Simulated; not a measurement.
## Single-point calculation of K

System: K (Im-3m, 18 atoms in the cell).
Method: DFT PBE, scalar-relativistic, plane waves, PAW, no spin polarisation.

The structure derives from an entry of the Crystallography Open Database. It belongs to a series of runs on one base structure; here: the relaxed cell repeated 18 times, on the trajectory's mesh. Figures and captions count atoms from 1; the log counts them from 0 in places.

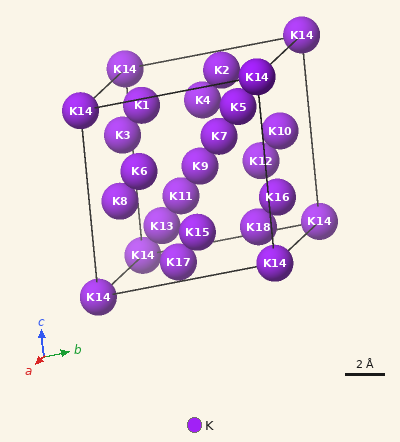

Figure 1. The input geometry (spheres-only view of the cell of the calculation, seen slightly off an axis; atoms are numbered from 1 in the order of the input).

Input file:
```yaml
crystal:
  lattice:
    - [-10.472, 5.236, 0.0]
    - [0.0, 10.472, -5.236]
    - [-5.236, 0.0, -10.472]
  atoms:
    - { symbol: K, position: [0.5555555556, 0.2222222222, 0.8888888889] }
    - { symbol: K, position: [0.2777777778, 0.6111111111, 0.9444444444] }
    - { symbol: K, position: [0.3888888889, 0.0555555556, 0.7222222222] }
    - { symbol: K, position: [0.1111111111, 0.4444444444, 0.7777777778] }
    - { symbol: K, position: [0.8333333333, 0.8333333333, 0.8333333333] }
    - { symbol: K, position: [0.9444444444, 0.2777777778, 0.6111111111] }
    - { symbol: K, position: [0.6666666667, 0.6666666667, 0.6666666667] }
    - { symbol: K, position: [0.7777777778, 0.1111111111, 0.4444444444] }
    - { symbol: K, position: [0.5, 0.5, 0.5] }
    - { symbol: K, position: [0.2222222222, 0.8888888889, 0.5555555556] }
    - { symbol: K, position: [0.3333333333, 0.3333333333, 0.3333333333] }
    - { symbol: K, position: [0.0555555556, 0.7222222222, 0.3888888889] }
    - { symbol: K, position: [0.1666666667, 0.1666666667, 0.1666666667] }
    - { symbol: K, position: [0.0, 0.0, 0.0] }
    - { symbol: K, position: [0.8888888889, 0.5555555556, 0.2222222222] }
    - { symbol: K, position: [0.6111111111, 0.9444444444, 0.2777777778] }
    - { symbol: K, position: [0.7222222222, 0.3888888889, 0.0555555556] }
    - { symbol: K, position: [0.4444444444, 0.7777777778, 0.1111111111] }
  symmetry: { detect: false }
basis:
  ecutwfc: 420
kpoints:
  mp_grid: { grid: [2, 2, 2], shift: [0.5, 0.5, 0.5] }
hamiltonian:
  xc: pbe
scf:
  occupations: { method: gaussian, width: 0.1 }
output:
  forces: true
  stress: true
  eigenvalues: true
```

Machine: 4 threads of an Arm (aarch64) CPU, shared host.

Command:
```bash
dft run input.yaml --threads 4 --pin off --max-ram 5120MiB --backend cpu --events-out ev --progress --plain --runs-dir out
```

Output:
```
Engine: dft, aarch64-unknown-linux-gnu
Pseudopotentials: kind: paw
Pseudopotential: K, paw, valence charge 9, recommended cutoff 420 eV (normal), K.paw
Functional definition: PBE
  parameter kappa = 0.804
  parameter beta = 0.06672455060314922
  exchange = pbe_x(kappa = kappa, mu = beta*pi^2/3)
  correlation = pbe_c(beta = beta)
Crystal: 18 atoms, lattice volume = 1291.937 Å³
Basis set: ecut = 420 eV, 25237 PW (Γ), exchange–correlation on 160×160×160 points (8 copies of the dense FFT grid, shifted against one another)
Bands: 99, of which v1, the nominal top of the filled ones, is band 81 counted from 1 (80 counted from 0)
Symmetry: 1 space group operations
k-points: 4 of 8 (time reversal used)
Non-local potential: K, projectors of the file, l = 0: 3, l = 1: 2, l = 2: 2
PAW form: soft (Blöchl's): semilocal exchange-correlation on the pseudo side does not see the compensation charge
PAW one-centre angular grid: K, 110 points (default); XC on 64 Gauss nodes
Initial density: superposition of atomic densities (neutral atoms: chi_scale 0, normalization atom), corrected by the library's trained network
Initial wavefunctions: pseudopotential atomic-orbital guess
Functional: x = pbe(κ = 0.804, μ = 0.2195149727645171), c = pbe(β = 0.06672455060314922)
SCF iter   1: F=—  HF=-27679.941695 eV  |F-HF|=—  |Δ(HF+E_count)|=         —  Δρ=3.80e-4  dr2=1.52e-3  ethr=1.77e-3  ⟨swp⟩=9.8  Hψ=1966  notcnv=0
preconditioner: auto → Resta (q_TF=auto, 1.930 Å⁻¹)  ε∞=6.7  [insulator: Δε(μ)=0.192 eV  Ē_g=1.832 eV  σ=0.100 eV  W_gap=0.77  n_scr=154 (ndim 8)  ℏωp=4.4 eV  f_vac=0.000  D(μ)=14.56/eV (n_scr^D=58)  ε∞_Penn≈6.7]
SCF iter   2: F=—  HF=-27679.944252 eV  |F-HF|=—  |Δ(HF+E_count)|=   2.56e-3  Δρ=2.14e-4  dr2=6.43e-4  ethr=9.39e-7  ⟨swp⟩=3.0  Hψ=806  notcnv=0
SCF iter   3: F=—  HF=-27679.945729 eV  |F-HF|=—  |Δ(HF+E_count)|=   1.48e-3  Δρ=3.87e-5  dr2=4.21e-5  ethr=3.97e-7  ⟨swp⟩=2.0  Hψ=558  notcnv=0
automatic band count: iteration 3 solves 94 bands in place of 99: the levels show a gap, and the empty bands left out lie too high to hold charge; the band table lists the bands solved (type scf.n_extra_bands for more)
SCF iter   4: F=—  HF=-27679.946387 eV  |F-HF|=—  |Δ(HF+E_count)|=   6.58e-4  Δρ=1.25e-5  dr2=4.12e-6  ethr=2.60e-8  ⟨swp⟩=2.0  Hψ=395  notcnv=0
SCF iter   5: F=—  HF=-27679.946389 eV  |F-HF|=—  |Δ(HF+E_count)|=   2.49e-6  Δρ=4.34e-6  dr2=4.39e-7  ethr=2.54e-9  ⟨swp⟩=3.0  Hψ=643  notcnv=0
SCF iter   6: F=-27679.946390 eV  HF=-27679.946390 eV  |F-HF|=1.53e-8  |Δ(HF+E_count)|=   4.96e-7  Δρ=1.16e-6  dr2=2.29e-8  ethr=6.17e-11  ⟨swp⟩=10.2  Hψ=1472  notcnv=0
SCF 1 converged in 6 iterations: F = -27679.946390 eV  dr2 = 2.29e-8
  greatest PAW one-centre occupation: 0.988 electrons in one spin orbital (limit 2), on the K atom at site 7 (counted from 0), in its partial waves of l = 0
SCF converged after 6 iterations
Free energy (F): -27679.946390 eV
Harris-Foulkes:  -27679.946390 eV  (|F-HF|=1.53e-8)
Internal energy: -27679.873450 eV  (E = F + TS)
E sigma→0 (E₀):  -27679.909920 eV
Entropy (-TS):   -0.072939 eV (-4.052 meV/atom)
Fermi energy:    1.845701 eV
--- Per-component energies (eV) ---
  E_band       = -2553.180471
  E_kinetic    = 4541.229906
  E_local      = -13481.037778  (includes V_loc(G=0)·N_el)
  E_nonlocal   = 233.050172
  E_hartree    = 4804.884343
  E_xc         = -2408.557639
  E_vxc        = -2935.926735  (∫ρ·V_xc dr)
  E_paw        = -14073.362085  (= ΣΔE_a)
  E_vpaw       = -520.265273  (= ΣTr[D̂ρ^β])
  E_aug_tail   = -0.000058  (compensation charges beyond the density's cutoff)
  E_ewald      = -7296.080312
  E_smearing   = -0.072939  (= −TS)
  E_closure    = -0.000000  (closes the sum)
  Σ components = -27679.946390   (vs F -27679.946390, Δ=0.00e0)
--- Forces (eV/Å), atoms counted from 1 ---
  atom   1  K     -0.00000277    -0.00000254     0.00000160
  atom   2  K      0.00000017     0.00000109    -0.00000020
  atom   3  K     -0.00000023     0.00000196     0.00000062
  atom   4  K      0.00000048     0.00000043     0.00000026
  atom   5  K      0.00000095     0.00000199     0.00000190
  atom   6  K      0.00000022    -0.00000162     0.00000129
  atom   7  K      0.00000045     0.00000198     0.00000073
  atom   8  K     -0.00000123    -0.00000104    -0.00000036
  atom   9  K     -0.00000044     0.00000078     0.00000140
  atom  10  K      0.00000171     0.00000072    -0.00000085
  atom  11  K     -0.00000160    -0.00000284    -0.00000102
  atom  12  K      0.00000163     0.00000078    -0.00000221
  atom  13  K      0.00000014    -0.00000227    -0.00000130
  atom  14  K     -0.00000006     0.00000037    -0.00000015
  atom  15  K      0.00000011     0.00000050    -0.00000137
  atom  16  K     -0.00000070    -0.00000031    -0.00000074
  atom  17  K     -0.00000226    -0.00000033     0.00000119
  atom  18  K      0.00000175     0.00000150    -0.00000023
  max |Σ_I F_I| component: 1.70e-6 eV/Å
--- Stress (GPa, compression-positive) ---
        0.108200      -0.164431       0.164431
       -0.164431       0.108200      -0.164431
        0.164431      -0.164431       0.108200
  P = ⅓ Tr σ = 0.1082 GPa (1.082 kbar)
--- Band table (eV) ---
  k-point 0: bands = ["-30.2520", "-30.2494", "-30.2490", "-30.2490", "-30.2490", "-30.2482", "-30.2482", "-30.2482", "-30.2477", "-30.2477", "-30.2477", "-30.2477", "-30.2476", "-30.2470", "-30.2470", "-30.2470", "-30.2465", "-30.2446", "-13.7689", "-13.7689", "-13.7689", "-13.7589", "-13.7589", "-13.7589", "-13.7565", "-13.7565", "-13.7565", "-13.7561", "-13.7561", "-13.7561", "-13.7547", "-13.7547", "-13.7546", "-13.7546", "-13.7536", "-13.7492", "-13.7474", "-13.7457", "-13.7457", "-13.7330", "-13.7330", "-13.7330", "-13.7315", "-13.7314", "-13.7314", "-13.7270", "-13.7270", "-13.7266", "-13.7266", "-13.7266", "-13.7199", "-13.7199", "-13.7199", "-13.7189", "-13.7157", "-13.7143", "-13.7143", "-13.7143", "-13.7120", "-13.7120", "-13.7120", "-13.7099", "-13.7099", "-13.7094", "-13.7094", "-13.7094", "-13.7092", "-13.7019", "-13.7019", "-13.7015", "-13.7015", "-13.7015", "-0.1974", "0.8064", "1.0127", "1.0127", "1.0127", "1.3232", "1.3232", "1.3232", "1.6201", "1.6201", "1.6201", "2.4397", "2.4397", "2.4397", "2.5406", "2.9377", "2.9377", "2.9377", "3.1157", "3.1157", "3.1408", "3.1408"]
  k-point 1: bands = ["-30.2513", "-30.2503", "-30.2495", "-30.2494", "-30.2491", "-30.2481", "-30.2481", "-30.2479", "-30.2478", "-30.2477", "-30.2477", "-30.2476", "-30.2476", "-30.2471", "-30.2466", "-30.2465", "-30.2460", "-30.2452", "-13.7721", "-13.7689", "-13.7655", "-13.7655", "-13.7648", "-13.7636", "-13.7621", "-13.7595", "-13.7590", "-13.7588", "-13.7586", "-13.7547", "-13.7547", "-13.7527", "-13.7493", "-13.7475", "-13.7442", "-13.7411", "-13.7405", "-13.7405", "-13.7368", "-13.7362", "-13.7346", "-13.7323", "-13.7321", "-13.7319", "-13.7312", "-13.7307", "-13.7289", "-13.7285", "-13.7269", "-13.7252", "-13.7247", "-13.7231", "-13.7205", "-13.7201", "-13.7174", "-13.7158", "-13.7136", "-13.7131", "-13.7130", "-13.7124", "-13.7099", "-13.7098", "-13.7077", "-13.7076", "-13.7073", "-13.7073", "-13.7061", "-13.7051", "-13.7051", "-13.7050", "-13.7022", "-13.7016", "0.0333", "0.3709", "0.6977", "0.8057", "0.8064", "1.6186", "1.7080", "1.7139", "1.9052", "1.9074", "2.1754", "2.1831", "2.1908", "2.4260", "2.4411", "2.4547", "2.6199", "3.0536", "3.1158", "3.1167", "3.1691", "3.2611"]
  k-point 2: bands = ["-30.2513", "-30.2503", "-30.2495", "-30.2494", "-30.2491", "-30.2481", "-30.2481", "-30.2479", "-30.2478", "-30.2477", "-30.2477", "-30.2476", "-30.2476", "-30.2471", "-30.2466", "-30.2465", "-30.2460", "-30.2452", "-13.7721", "-13.7689", "-13.7655", "-13.7655", "-13.7648", "-13.7636", "-13.7621", "-13.7595", "-13.7590", "-13.7588", "-13.7586", "-13.7547", "-13.7547", "-13.7527", "-13.7493", "-13.7475", "-13.7442", "-13.7411", "-13.7405", "-13.7405", "-13.7368", "-13.7362", "-13.7346", "-13.7323", "-13.7321", "-13.7319", "-13.7312", "-13.7307", "-13.7289", "-13.7285", "-13.7269", "-13.7252", "-13.7247", "-13.7231", "-13.7205", "-13.7201", "-13.7174", "-13.7158", "-13.7136", "-13.7131", "-13.7130", "-13.7124", "-13.7099", "-13.7098", "-13.7077", "-13.7076", "-13.7073", "-13.7073", "-13.7061", "-13.7051", "-13.7051", "-13.7050", "-13.7022", "-13.7016", "0.0333", "0.3709", "0.6977", "0.8057", "0.8064", "1.6186", "1.7080", "1.7139", "1.9052", "1.9074", "2.1754", "2.1831", "2.1908", "2.4260", "2.4411", "2.4547", "2.6199", "3.0536", "3.1158", "3.1167", "3.1691", "3.2611"]
  k-point 3: bands = ["-30.2513", "-30.2503", "-30.2495", "-30.2494", "-30.2491", "-30.2481", "-30.2481", "-30.2479", "-30.2478", "-30.2477", "-30.2477", "-30.2476", "-30.2476", "-30.2471", "-30.2466", "-30.2465", "-30.2460", "-30.2452", "-13.7721", "-13.7689", "-13.7655", "-13.7655", "-13.7648", "-13.7636", "-13.7621", "-13.7595", "-13.7590", "-13.7588", "-13.7586", "-13.7547", "-13.7547", "-13.7527", "-13.7493", "-13.7475", "-13.7442", "-13.7411", "-13.7405", "-13.7405", "-13.7368", "-13.7362", "-13.7346", "-13.7323", "-13.7321", "-13.7319", "-13.7312", "-13.7307", "-13.7289", "-13.7285", "-13.7269", "-13.7252", "-13.7247", "-13.7231", "-13.7205", "-13.7201", "-13.7174", "-13.7158", "-13.7136", "-13.7131", "-13.7130", "-13.7124", "-13.7099", "-13.7098", "-13.7077", "-13.7076", "-13.7073", "-13.7073", "-13.7061", "-13.7051", "-13.7051", "-13.7050", "-13.7022", "-13.7016", "0.0333", "0.3709", "0.6977", "0.8057", "0.8064", "1.6186", "1.7080", "1.7139", "1.9052", "1.9074", "2.1754", "2.1831", "2.1908", "2.4260", "2.4411", "2.4547", "2.6199", "3.0536", "3.1157", "3.1167", "3.1691", "3.2611"]
```

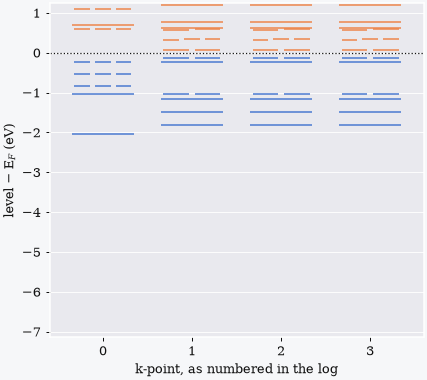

Figure 2. Kohn–Sham levels near the Fermi level (dotted) at the few k-points that the log prints; levels within 0.02 eV of each other stand side by side. The system is metallic on the full mesh.

Summary:

| quantity | value |
| --- | --- |
| outcome | converged |
| space group (tolerance 0.01 Å) | Im-3m (229) |
| electrons treated | 162 |
| free energy | −27679.9464 eV |
| Fermi energy | 1.846 eV |
| gap on the k-point mesh | none (metallic) |
| pressure | 0.11 GPa |
| largest force (length of the vector) | under 0.001 eV/Å |
| wall time | 16 s (CPU time 63 s) |
| peak memory | 2.3 GiB |
